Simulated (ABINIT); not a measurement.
**Ba2TaBiO6 (R-3): G0W0 in ABINIT against the k mesh**

How does the gap of Ba2TaBiO6 (R-3) converge in the k mesh?

Program: ABINIT 10.8.3. Level of theory: LDA and many-body steps on it, plane waves. Results are calculated unless marked as measured.

### 1. The structure

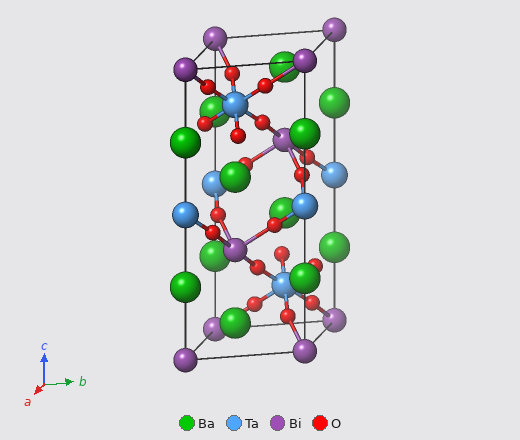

The cell as given, slightly off an axis (barium green, tantalum blue, bismuth purple, oxygen red). This picture shows the conventional cell, with its axes. Bonds to atoms that aren't drawn are left out. Some periodic images of atoms are drawn too.

The cell and positions are those that the Materials Project relaxed with its own functionals (PBE, PBE+U or r2SCAN), kept fixed. Spin-orbit coupling is left out unless a step names it.

### 2. Empty states on the mesh, 2×2×2 mesh, 515 bands

This step: ABINIT 10.8.3; DFT, LDA, plane waves, norm-conserving pseudopotentials.

The sums over transitions need many empty states on a uniform mesh; this step solves for them.

run.abi reads:

```
acell 3*1.0 Angstrom
rprim 
  3.075626834241 1.775713980676 4.956223105800
  -3.075626834241 1.775713980676 4.956223105800
  0.000000000000 -3.551427961352 4.956223105800
ntypat 4
znucl 56 73 83 8
natom 10
typat 1 1 2 3 4 4 4 4 4 4
xred 
  0.748816000000 0.748816000000 0.748816000000
  0.251184000000 0.251184000000 0.251184000000
  0.500000000000 0.500000000000 0.500000000000
  0.000000000000 0.000000000000 0.000000000000
  0.725510000000 0.218856000000 0.322035000000
  0.218856000000 0.322035000000 0.725510000000
  0.322035000000 0.725510000000 0.218856000000
  0.274490000000 0.781144000000 0.677965000000
  0.677965000000 0.274490000000 0.781144000000
  0.781144000000 0.677965000000 0.274490000000
pp_dirpath "pseudos"
pseudos "Ba.upf, Ta.upf, Bi.upf, O.upf"
ecut 36
ngkpt 2 2 2
nshiftk 1
shiftk 0 0 0
kptopt 1
chksymbreak 0
iscf -2
irdden 1
istwfk *1
nband 515
nbdbuf 46
tolwfr 1e-09
nstep 60
prtvol 0
indata_prefix "in"
outdata_prefix "out"
tmpdata_prefix "tmp"
```

Launch:

```
$ OMP_NUM_THREADS=2 mpirun -n 4 abinit run.abi > log
```

Numbers of over 12 decimals in the logs are rounded to 6 here.

The program printed:

```text
.Version 10.8.3 of ABINIT. v10.8.2 released Aug 2026.

 Symmetries : space group R-3 (#148); Bravais hR (rhombohedral)
[... echo of the input left out ...]
== DATASET  1 ==================================================================
-   mpi_nproc: 4, omp_nthreads: 2 (-1 if OMP is not activated)

--- !DatasetInfo
iteration_state: {dtset: 1, }
dimensions: {natom: 10, nkpt: 4, mband: 515, nsppol: 1, nspinor: 1, nspden: 1, mpw: 11312, }
cutoff_energies: {ecut:  36.0, pawecutdg:  -1.0, }
[...]
4.04642    4.04642    4.04779    4.04780    4.04885    4.05491    4.06035    4.06036
   4.08009    4.09534    4.09592    4.09953    4.10096    4.11707    4.11779    4.11916
   4.12577    4.13057    4.13265
 prteigrs : prtvol=0 or 1, do not print more k-points.

== END DATASET(S) ==============================================================
================================================================================

 -outvars: echo values of variables after computation  --------
            nband         515
             nkpt           4
          spgroup         148
 [... the other variables as echoed above ...]

 Calculation completed.
```

Wall time 7 min (4 MPI ranks of AMD EPYC 9B14 (Zen 4), shared host); peak memory 0.86 GiB; 42 min of CPU time.

This step gave:

```
gap                                                           : 2.566 eV
k of the valence top                                          : 0.5, 0.5, 0.5
k of the conduction bottom                                    : 0.5, 0, 0
least direct gap                                              : 2.595 eV
k points computed                                             : 4
lowest point of the top converged band, above the valence top : 99.5028 eV
```

On this mesh the gap is 2.566 eV.

The density comes from a self-consistent run that is not shown.

### 3. Empty states on the mesh, 1×1×1 mesh, 164 bands

run.abi, as its differences from that of step 2:

```diff
@@ -23,3 +23,3 @@
 ecut 36
-ngkpt 2 2 2
+ngkpt 1 1 1
 nshiftk 1
@@ -31,4 +31,4 @@
 istwfk *1
-nband 515
-nbdbuf 46
+nband 164
+nbdbuf 14
 tolwfr 1e-09
```

Launch:

```
$ OMP_NUM_THREADS=8 abinit run.abi > log
```

The program printed:

```text
.Version 10.8.3 of ABINIT. v10.8.2 released Aug 2026.

 Symmetries : space group R-3 (#148); Bravais hR (rhombohedral)
[... echo of the input left out ...]
== DATASET  1 ==================================================================
-   mpi_nproc: 1, omp_nthreads: 8 (-1 if OMP is not activated)

--- !DatasetInfo
iteration_state: {dtset: 1, }
dimensions: {natom: 10, nkpt: 1, mband: 164, nsppol: 1, nspinor: 1, nspden: 1, mpw: 11299, }
cutoff_energies: {ecut:  36.0, pawecutdg:  -1.0, }
[...]
1.55512    1.55633    1.55882    1.55882    1.55949    1.60318    1.61297    1.61297
   1.61441    1.61747    1.61747    1.62670    1.62670    1.64245    1.64571    1.64786
   1.64786    1.64943    1.64944    1.68383

== END DATASET(S) ==============================================================
================================================================================

 -outvars: echo values of variables after computation  --------
            nband         164
             nkpt           1
          spgroup         148
 [... the other variables as echoed above ...]

 Calculation completed.
```

The job ended after 58 s (8 threads; peak memory 0.16 GiB; 2.3 min of CPU time).

Numbers from this step:

- gap: 3.957 eV
- k of the valence top: 0, 0, 0
- k of the conduction bottom: 0, 0, 0
- least direct gap: 3.957 eV
- k points computed: 1
- lowest point of the top converged band, above the valence top: 38.57 eV

On this mesh the gap is 3.957 eV.

### 4. Empty states on the mesh, 4×4×4 mesh, 164 bands

run.abi, as its differences from that of step 3:

```diff
@@ -23,3 +23,3 @@
 ecut 36
-ngkpt 1 1 1
+ngkpt 4 4 4
 nshiftk 1
```

Launch:

```
$ OMP_NUM_THREADS=1 mpirun -n 8 abinit run.abi > log
```

The program printed:

```text
.Version 10.8.3 of ABINIT. v10.8.2 released Aug 2026.

 Symmetries : space group R-3 (#148); Bravais hR (rhombohedral)
[... echo of the input left out ...]
== DATASET  1 ==================================================================
-   mpi_nproc: 8, omp_nthreads: 1 (-1 if OMP is not activated)

--- !DatasetInfo
iteration_state: {dtset: 1, }
dimensions: {natom: 10, nkpt: 14, mband: 164, nsppol: 1, nspinor: 1, nspden: 1, mpw: 11328, }
cutoff_energies: {ecut:  36.0, pawecutdg:  -1.0, }
[...]
1.55512    1.55633    1.55882    1.55882    1.55949    1.60318    1.61297    1.61297
   1.61441    1.61747    1.61747    1.62670    1.62670    1.64245    1.64571    1.64786
   1.64786    1.64943    1.64944    1.68383
 prteigrs : prtvol=0 or 1, do not print more k-points.

== END DATASET(S) ==============================================================
================================================================================

 -outvars: echo values of variables after computation  --------
            nband         164
             nkpt          14
          spgroup         148
 [... the other variables as echoed above ...]

 Calculation completed.
```

The job ended after 2.7 min (8 MPI ranks; peak memory 1.4 GiB).

Numbers from this step:

```yaml
gap: 2.566 eV
k_of_the_valence_top: 0.5, 0.5, 0.5
k_of_the_conduction_bottom: 0.5, 0, 0
least_direct_gap: 2.595 eV
k_points_computed: 14
lowest_point_of_the_top_converged_band_above_the_valence_top: 36.82 eV
```

On this mesh the gap is 2.566 eV.

### 5. Screening, 1×1×1 mesh, 150 bands, screening to 130.6 eV

The RPA dielectric matrix is built and inverted for each q.

This step: RPA screening on LDA, plane waves, norm-conserving pseudopotentials.

run.abi, as its differences from that of step 4:

```diff
@@ -23,3 +23,3 @@
 ecut 36
-ngkpt 4 4 4
+ngkpt 1 1 1
 nshiftk 1
@@ -28,10 +28,11 @@
 chksymbreak 0
-iscf -2
-irdden 1
 istwfk *1
-nband 164
-nbdbuf 14
-tolwfr 1e-09
-nstep 60
-prtvol 0
+occopt 1
+irdwfk 1
+optdriver 3
+nband 150
+ecuteps 4.8
+inclvkb 2
+awtr 1
+symchi 1
 indata_prefix "in"
```

The program printed:

```text
.Version 10.8.3 of ABINIT. v10.8.2 released Aug 2026.

 Symmetries : space group R-3 (#148); Bravais hR (rhombohedral)
[... echo of the input left out ...]
== DATASET  1 ==================================================================
-   mpi_nproc: 8, omp_nthreads: 1 (-1 if OMP is not activated)

--- !DatasetInfo
iteration_state: {dtset: 1, }
dimensions: {natom: 10, nkpt: 1, mband: 150, nsppol: 1, nspinor: 1, nspden: 1, mpw: 11299, }
cutoff_energies: {ecut:  36.0, pawecutdg:  -1.0, }
electrons: {nelect:   8.40000000E+01, charge:   0.00000000E+00, occopt:   1.00000000E+00, tsmear:   1.00000000E-02, }

 SCREENING: Calculation of the susceptibility and dielectric matrices

 Based on a program developped by R.W. Godby, V. Olevano, G. Onida, and L. Reining.
 Incorporated in ABINIT by V. Olevano, G.-M. Rignanese, and M. Torrent.
.Using double precision arithmetic ; gwpc =  8

[... cell and pseudopotentials left out ...]
--------------------------------------------------------------------------------

 ==== K-mesh for the wavefunctions ====
 Number of points in the irreducible wedge :     1
[... list of points left out ...]
 Together with  6 symmetry operations and time-reversal symmetry
 yields     1 points in the full Brillouin Zone.

 ==== Q-mesh for the screening function ====
 Number of points in the irreducible wedge :     1
[... list of points left out ...]
 Together with  6 symmetry operations and time-reversal symmetry
 yields     1 points in the full Brillouin Zone.

 setmesh: FFT mesh size selected  =    45x   45x   45
          total number of points  =        91125

 vcoul_init : cutoff-mode = AUXILIARY_FUNCTION
 q-points for optical limit:   1
     1)      0.000010    0.000020    0.000030

- screening: taking advantage of time-reversal symmetry
- Maximum band index for partially occupied states nbvw = 42
- Remaining bands to be divided among processors   nbcw = 108
- Number of bands treated by each node ~13

 Number of electrons calculated from density =   84.0000; Expected =   84.0000
 average of density, n =  0.076643
 r_s =    1.4604
 omega_plasma =   26.7050 [eV]

 calculating chi0 at frequencies [eV] :
  1    0.000000E+00    0.000000E+00
  2    0.000000E+00    2.670500E+01

--------------------------------------------------------------------------------
  q-point number  1        q = ( 0.000000, 0.000000, 0.000000) [r.l.u.]
--------------------------------------------------------------------------------
[... chi0 elements left out ...]
 For q-point:  0.000010 0.000020 0.000030
  dielectric constant =   6.0308
  dielectric constant without local fields =   6.7061

  Average fulfillment of the sum rule on Im[epsilon] for q-point    1 :     53.48  [%]
[... wings left out ...]
== END DATASET(S) ==============================================================
================================================================================

 -outvars: echo values of variables after computation  --------
           etotal      0.0000000000E+00
            nband         150
             nkpt           1
          spgroup         148
 [... the other variables as echoed above ...]

 Calculation completed.
```

The job ended after 10 s (8 MPI ranks; peak memory 3.2 GiB).

Numbers from this step:

```
ε∞ with local fields, on this mesh, along the program's q direction : 6.031
the same without local fields                                       : 6.706
plasma frequency                                                    : 26.70 eV
plane waves in the screening matrix                                 : 537
```

Local fields lower ε∞ by 10 %. On a Γ-centred mesh this coarse the value itself is usually too large, while a short band sum pulls it down.

### 6. 1×1×1

This step: G0W0 on LDA, plane waves, norm-conserving pseudopotentials.

run.abi, as its differences from that of step 5:

```diff
@@ -31,8 +31,15 @@
 irdwfk 1
-optdriver 3
+optdriver 4
 nband 150
+gwcalctyp 0
+ecutsigx 36
+symsigma 1
+nkptgw 1
+kptgw 
+  0.0000000000 0.0000000000 0.0000000000
+bdgw 
+  40 44
 ecuteps 4.8
-inclvkb 2
-awtr 1
-symchi 1
+irdscr 1
+ppmodel 1
 indata_prefix "in"
```

The program printed:

```text
.Version 10.8.3 of ABINIT. v10.8.2 released Aug 2026.

 Symmetries : space group R-3 (#148); Bravais hR (rhombohedral)
[... echo of the input left out ...]
== DATASET  1 ==================================================================
-   mpi_nproc: 8, omp_nthreads: 1 (-1 if OMP is not activated)

--- !DatasetInfo
iteration_state: {dtset: 1, }
dimensions: {natom: 10, nkpt: 1, mband: 150, nsppol: 1, nspinor: 1, nspden: 1, mpw: 11299, }
cutoff_energies: {ecut:  36.0, pawecutdg:  -1.0, }
electrons: {nelect:   8.40000000E+01, charge:   0.00000000E+00, occopt:   1.00000000E+00, tsmear:   1.00000000E-02, }

 SIGMA: Calculation of the GW corrections

 Based on a program developped by R.W. Godby, V. Olevano, G. Onida, and L. Reining.
 Incorporated in ABINIT by V. Olevano, G.-M. Rignanese, and M. Torrent.
.Using double precision arithmetic ; gwpc =  8

[... cell and pseudopotentials left out ...]
--------------------------------------------------------------------------------

 ==== K-mesh for the wavefunctions ====
 Number of points in the irreducible wedge :     1
[... list of points left out ...]
 Together with  6 symmetry operations and time-reversal symmetry
 yields     1 points in the full Brillouin Zone.

 ==== Q-mesh for screening function ====
 Number of points in the irreducible wedge :     1
[... list of points left out ...]
 Together with  6 symmetry operations and time-reversal symmetry
 yields     1 points in the full Brillouin Zone.

 vcoul_init : cutoff-mode = AUXILIARY_FUNCTION
 q-points for optical limit:   1
     1)      0.000010    0.000020    0.000030
 setmesh: FFT mesh size selected  =    64x   64x   64
          total number of points  =       262144

 Number of electrons calculated from density =   84.0000; Expected =   84.0000
 average of density, n =  0.076643
 r_s =    1.4604
 omega_plasma =   26.7050 [eV]

 === KS Band Gaps ===
  >>>> For spin  1
   Minimum direct gap =   3.9573 [eV], located at k-point      :   0.0000  0.0000  0.0000
   Fundamental gap    =   3.9573 [eV], Top of valence bands at :   0.0000  0.0000  0.0000
                                       Bottom of conduction at :   0.0000  0.0000  0.0000
 SIGMA fundamental parameters:
 PLASMON POLE MODEL  1
 number of plane-waves for SigmaX                11299
 number of plane-waves for SigmaC and W            537
 number of plane-waves for wavefunctions         11299
 number of bands                                   150
 number of independent spin polarizations            1
 number of spinorial components                      1
 number of k-points in IBZ                           1
 number of q-points in IBZ                           1
 number of symmetry operations                       6
 number of k-points in BZ                            1
 number of q-points in BZ                            1
 number of frequencies for dSigma/dE                 9
 frequency step for dSigma/dE [eV]                0.25
 number of omega for Sigma on real axis              0
 max omega for Sigma on real axis  [eV]           0.00
 zcut for avoiding poles [eV]                     0.10

 EPSILON^-1 parameters (SCR file):
 dimension of the eps^-1 matrix on file            537
 dimension of the eps^-1 matrix used               537
 number of plane-waves for wavefunctions         11299
 number of bands                                   150
 number of q-points in IBZ                           1
 number of frequencies                               2
 number of real frequencies                          1
 number of imag frequencies                          1

 matrix elements of self-energy operator (all in [eV])

 Perturbative Calculation

--- !SelfEnergy_ee
iteration_state: {dtset: 1, }
kpoint     : [   0.000,    0.000,    0.000, ]
spin       : 1
KS_gap     :    3.957
QP_gap     :    4.997
Delta_QP_KS:    1.040
data: !SigmaeeData |
     Band     E0 <VxcDFT>   SigX SigC(E0)      Z dSigC/dE  Sig(E)    E-E0       E
       40   4.666 -18.897 -24.946   5.932   0.754  -0.327 -18.985  -0.088   4.579
       41   4.666 -18.897 -24.946   5.932   0.754  -0.327 -18.985  -0.088   4.579
       42   5.059 -19.290 -24.679   5.384   0.759  -0.317 -19.294  -0.004   5.055
       43   9.016 -12.948  -8.163  -3.514   0.815  -0.227 -11.912   1.036  10.052
       44   9.195 -15.316  -9.132  -4.044   0.803  -0.245 -13.597   1.718  10.914

 New Fermi energy :        2.627748E-01 Ha ,    7.150467E+00 eV

 === QP Band Gaps ===
  >>>> For spin  1
   Minimum direct gap =   4.9970 [eV], located at k-point      :   0.0000  0.0000  0.0000
   Fundamental gap    =   4.9970 [eV], Top of valence bands at :   0.0000  0.0000  0.0000
                                       Bottom of conduction at :   0.0000  0.0000  0.0000

== END DATASET(S) ==============================================================
================================================================================

 -outvars: echo values of variables after computation  --------
           etotal      0.0000000000E+00
            nband         150
             nkpt           1
          spgroup         148
 [... the other variables as echoed above ...]

 Calculation completed.
```

It took 5.5 s on 8 MPI ranks; peak memory 0.41 GiB.

Numbers from this step:

* G0W0 gap on the points computed: 4.997 eV
* starting gap on the mesh: 3.957 eV
* k of the valence top: 0, 0, 0
* k of the conduction bottom: 0, 0, 0
* Z at the valence top: 0.759
* Z at the conduction bottom: 0.815
* least direct G0W0 gap on the computed points: 4.997 eV

### 7. Screening, 2×2×2 mesh, 150 bands, screening to 130.6 eV

This step: RPA screening on LDA, plane waves, norm-conserving pseudopotentials.

run.abi, as its differences from that of step 6:

```diff
@@ -23,3 +23,3 @@
 ecut 36
-ngkpt 1 1 1
+ngkpt 2 2 2
 nshiftk 1
@@ -31,15 +31,8 @@
 irdwfk 1
-optdriver 4
+optdriver 3
 nband 150
-gwcalctyp 0
-ecutsigx 36
-symsigma 1
-nkptgw 1
-kptgw 
-  0.0000000000 0.0000000000 0.0000000000
-bdgw 
-  40 44
 ecuteps 4.8
-irdscr 1
-ppmodel 1
+inclvkb 2
+awtr 1
+symchi 1
 indata_prefix "in"
```

The program printed:

```text
.Version 10.8.3 of ABINIT. v10.8.2 released Aug 2026.

 Symmetries : space group R-3 (#148); Bravais hR (rhombohedral)
[... echo of the input left out ...]
== DATASET  1 ==================================================================
-   mpi_nproc: 8, omp_nthreads: 1 (-1 if OMP is not activated)

--- !DatasetInfo
iteration_state: {dtset: 1, }
dimensions: {natom: 10, nkpt: 4, mband: 150, nsppol: 1, nspinor: 1, nspden: 1, mpw: 11312, }
cutoff_energies: {ecut:  36.0, pawecutdg:  -1.0, }
electrons: {nelect:   8.40000000E+01, charge:   0.00000000E+00, occopt:   1.00000000E+00, tsmear:   1.00000000E-02, }

 SCREENING: Calculation of the susceptibility and dielectric matrices

 Based on a program developped by R.W. Godby, V. Olevano, G. Onida, and L. Reining.
 Incorporated in ABINIT by V. Olevano, G.-M. Rignanese, and M. Torrent.
.Using double precision arithmetic ; gwpc =  8

[... cell and pseudopotentials left out ...]
--------------------------------------------------------------------------------

 ==== K-mesh for the wavefunctions ====
 Number of points in the irreducible wedge :     4
[... list of points left out ...]
 Together with  6 symmetry operations and time-reversal symmetry
 yields     8 points in the full Brillouin Zone.

 ==== Q-mesh for the screening function ====
 Number of points in the irreducible wedge :     4
[... list of points left out ...]
 Together with  6 symmetry operations and time-reversal symmetry
 yields     8 points in the full Brillouin Zone.

 setmesh: FFT mesh size selected  =    45x   45x   45
          total number of points  =        91125

 vcoul_init : cutoff-mode = AUXILIARY_FUNCTION
 q-points for optical limit:   1
     1)      0.000010    0.000020    0.000030

- screening: taking advantage of time-reversal symmetry
- Maximum band index for partially occupied states nbvw = 42
- Remaining bands to be divided among processors   nbcw = 108
- Number of bands treated by each node ~13

 Number of electrons calculated from density =   84.0000; Expected =   84.0000
 average of density, n =  0.076643
 r_s =    1.4604
 omega_plasma =   26.7050 [eV]

 calculating chi0 at frequencies [eV] :
  1    0.000000E+00    0.000000E+00
  2    0.000000E+00    2.670500E+01

--------------------------------------------------------------------------------
  q-point number  1        q = ( 0.000000, 0.000000, 0.000000) [r.l.u.]
--------------------------------------------------------------------------------
[... chi0 elements left out ...]
 For q-point:  0.000010 0.000020 0.000030
  dielectric constant =   6.5540
  dielectric constant without local fields =   7.1567

  Average fulfillment of the sum rule on Im[epsilon] for q-point    1 :     53.82  [%]
[... wings left out ...]
  q-point number  2        q = ( 0.500000, 0.000000, 0.000000) [r.l.u.]
--------------------------------------------------------------------------------
[... chi0 elements left out ...]
  Average fulfillment of the sum rule on Im[epsilon] for q-point    2 :     61.68  [%]

 [... 2 further q-points ...]
```

Elapsed: 43 s, on 8 MPI ranks; peak memory 5.2 GiB; 5.7 min of CPU time.

Numbers from this step:

```
ε∞ with local fields, on this mesh, along the program's q direction : 6.554
the same without local fields                                       : 7.157
plasma frequency                                                    : 26.70 eV
plane waves in the screening matrix                                 : 537
```

(Continued in part 2 of 2.)

[Paths, hosts, dates, memory and timing lines, banners, echoed tables and standing remarks are left out of the program output.]

[Logs are printed without paths, hosts, clocks, repeated set-up lines and the standing remarks that a program may print on its own settings, such as how far it seeks lower states.]

[Runs of the session that timed out or met a known fault of the program may be left out.]

[Hosts, paths, dates, database ids (printed as entryN), source tags and the programs' standing remarks are cut or masked in the printed files.]

[G0W0 gaps are taken among the corrected bands and points alone; a level outside them can change the order at an edge.]

[Where the unnamed code stands beside ABINIT at settings called matched, ABINIT's density can come from a denser mesh and the files from another edition; pairs whose starting gaps differed by over 0.03 eV were left out, so agreement reads better than it is.]
